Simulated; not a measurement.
## NbVRe: an electron-density study

Space group Fmm2; the calculation finds a residual pressure of about −15 GPa at this fixed cell; computed without spin polarisation. The cell comes from a database of computed structures, not from a measurement.

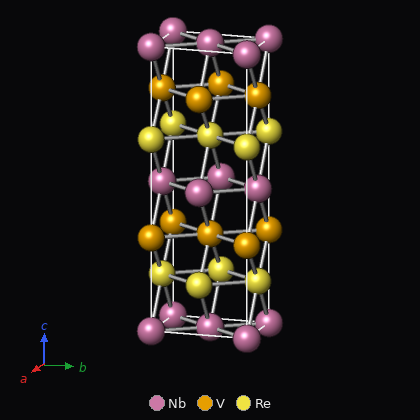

The conventional cell.

The calculation's input:

```
crystal:
  lattice:
    - [1.566542, 2.267635, 0.0]
    - [1.566542, -2.267635, 0.0]
    - [-1.566542, 0.0, -6.576419]
  atoms:
    - { symbol: Nb, position: [0.001049, 0.001049, 0.002098] }
    - { symbol: V, position: [0.672702, 0.672702, 0.345404] }
    - { symbol: Re, position: [0.326249, 0.326249, 0.652498] }
basis:
  ecutwfc: 500
  fft_grid_basis: typed
kpoints:
  mp_grid: { grid: [14, 14, 14] }
hamiltonian:
  xc: lda
  pseudopotentials: { kind: paw }
scf:
  occupations: { method: gaussian, width: 0.05 }
output:
  forces: true
  stress: true
  eigenvalues: true
  bader: true
  write_density: true
  volumetric_format: npy
  elf: true
```

Command:

```sh
dft run input.yaml --threads 1 --pin off --max-ram 2560MiB --backend cpu --events-out ev --progress --plain --runs-dir out
```

The picture shows the conventional cell (a = 3.13 Å, b = 4.54 Å, c = 13.15 Å, α = 90.00°, β = 90.00°, γ = 90.00°).

Level of theory: DFT LDA, scalar-relativistic, plane waves, PAW.

Core electrons are frozen (PAW), so the maps are meaningful between the atoms, not at the nuclei.

### 1. Bonding charge

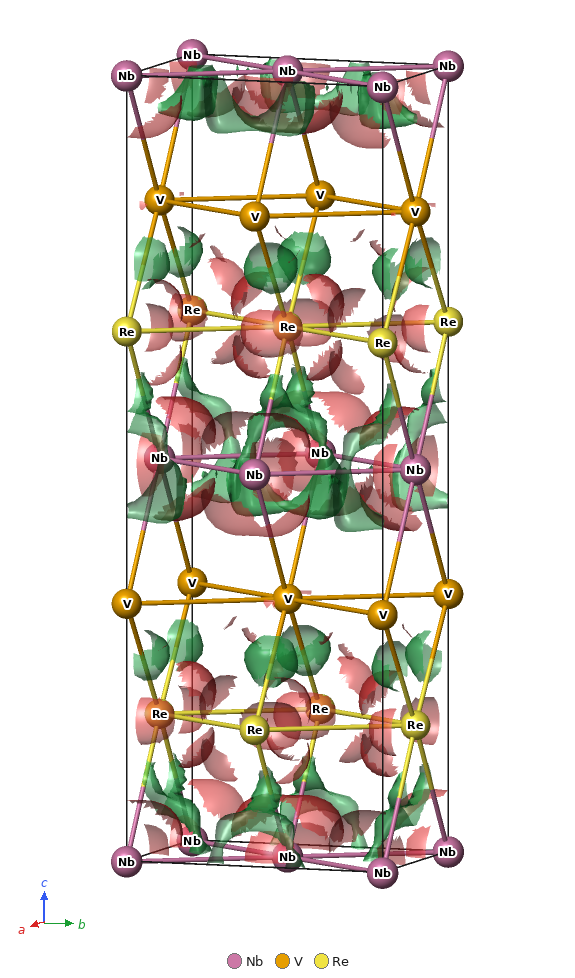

Density of the crystal less the sum of free-atom densities: green surfaces at +0.05 and red ones at −0.05 e/Å³, in the conventional cell seen slightly off an axis (the regions close to the nuclei are left out). Cores are masked to 1.0 Å (Nb), 0.9 Å (V) and 0.9 Å (Re).

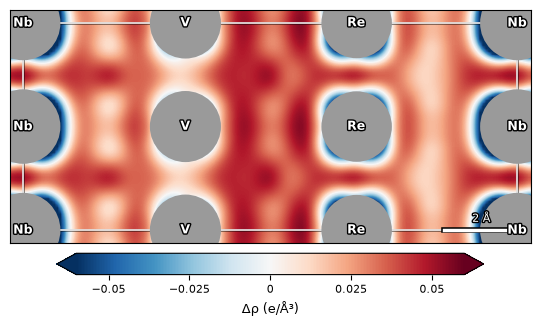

Also shown: a map on the (110) plane of the conventional cell, with grey discs over the atomic cores.

> Read the map: where is density gained and where lost?

Re–V (2.56 Å): Δρ is +0.08 e/Å³ at the midpoint (this contact isn't in the plane drawn).
Nb–V (2.75 Å): Δρ is +0.03 e/Å³ at the midpoint (this contact isn't in the plane drawn).
Nb–Nb (2.76 Å): Δρ is +0.05 e/Å³ at the midpoint.
V–V (2.76 Å): Δρ is +0.014 e/Å³ at the midpoint.
Over the whole cell, outside the masked cores, the largest gain, 0.08 e/Å³, lies 1.0 Å from a vanadium nucleus and 1.5 Å from a rhenium one, and the largest loss lies at the edge of the masked core of Re.
In all about 0.31 e an atom is rearranged against the free atoms.
Bader charges: Nb +0.24, V +0.42 and Re −0.66 e. Among metals such charges hang on how the charge between the atoms is shared out.

### 2. States by energy

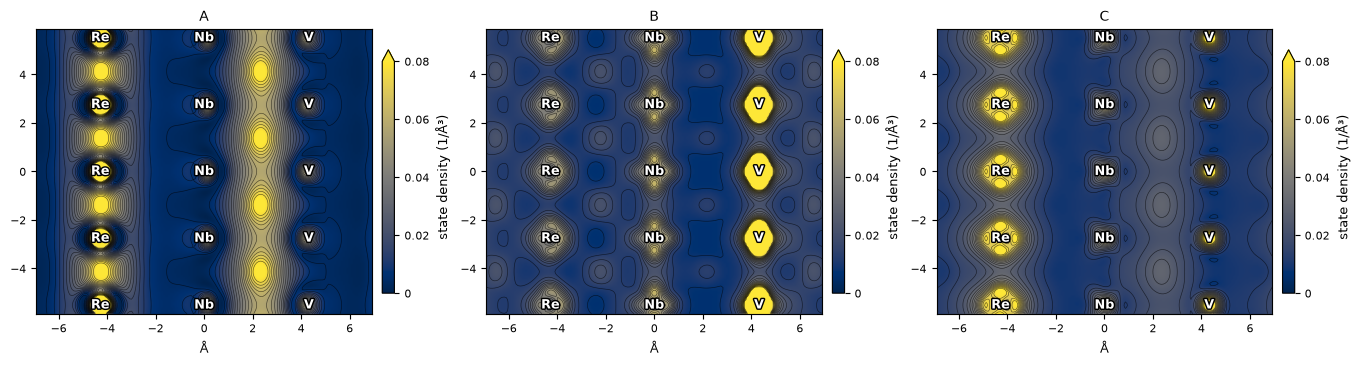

NbVRe: densities of the states in three energy windows, on the (11̄0) plane of the conventional cell.

> Match the panels to the energy ranges (zero at the Fermi level): −8.2 to −5.4 eV, −5.4 to −2.7 eV and −0.25 to +0.25 eV.

Panel A: −8.2 to −5.4 eV, the lower third of the occupied valence band, mainly Re 6s (50 %), Re 5d (15 %) and V 4s (10 %).
Panel B: −0.25 to +0.25 eV, the states at the Fermi level, mainly V 3d (45 %), Nb 4d (25 %) and Re 5d (20 %).
Panel C: −5.4 to −2.7 eV, the middle third of the occupied valence band, mainly Re 5d (50 %), Nb 4d (20 %) and V 3d (10 %).
The characters are Löwdin shares on a minimal set of atomic orbitals.

### 3. Change of volume

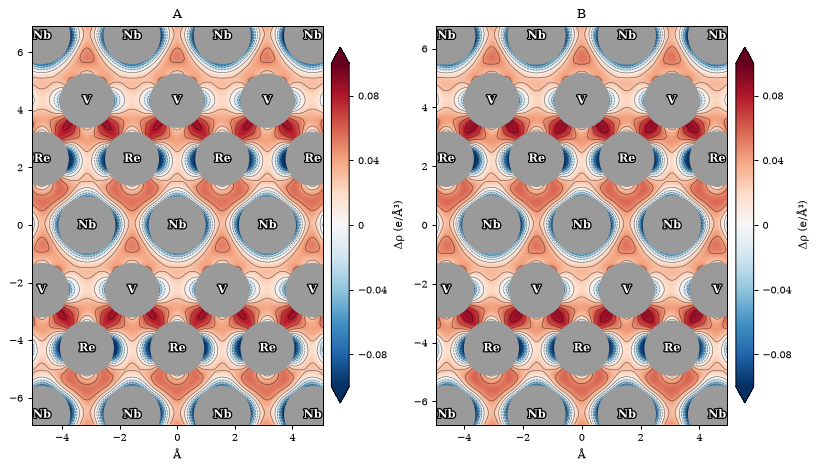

NbVRe: deformation density on the (010) plane of the conventional cell at two volumes, with the same fractional coordinates and one colour scale. Grey discs cover the cores. Panel B has 94 % of the volume of panel A.

> How do bonds, bonding charge and pressure respond to this change of volume?

From A to B, Re–V goes from 2.56 to 2.50 Å, and Δρ at its midpoint from +0.08 to +0.09 e/Å³.
- From A to B, Nb–V goes from 2.75 to 2.69 Å, and Δρ at its midpoint stays at +0.03 e/Å³.
- The pressure is −15 GPa in A and 0 GPa in B.
- The rearranged charge is 0.31 e an atom in A and 0.30 e in B.

### 4. Putting it together

The two pressures give a mean stiffness −ΔP/Δln V of about 237 GPa over this range, with the atoms held at their fractional positions.

Timing: 3 timed runs behind this (inputs of 3 atoms) took 85 s to 2.4 min of wall time each, on one thread of Arm Neoverse N1. The hosts were shared, so the times are rough. The program was a development build.
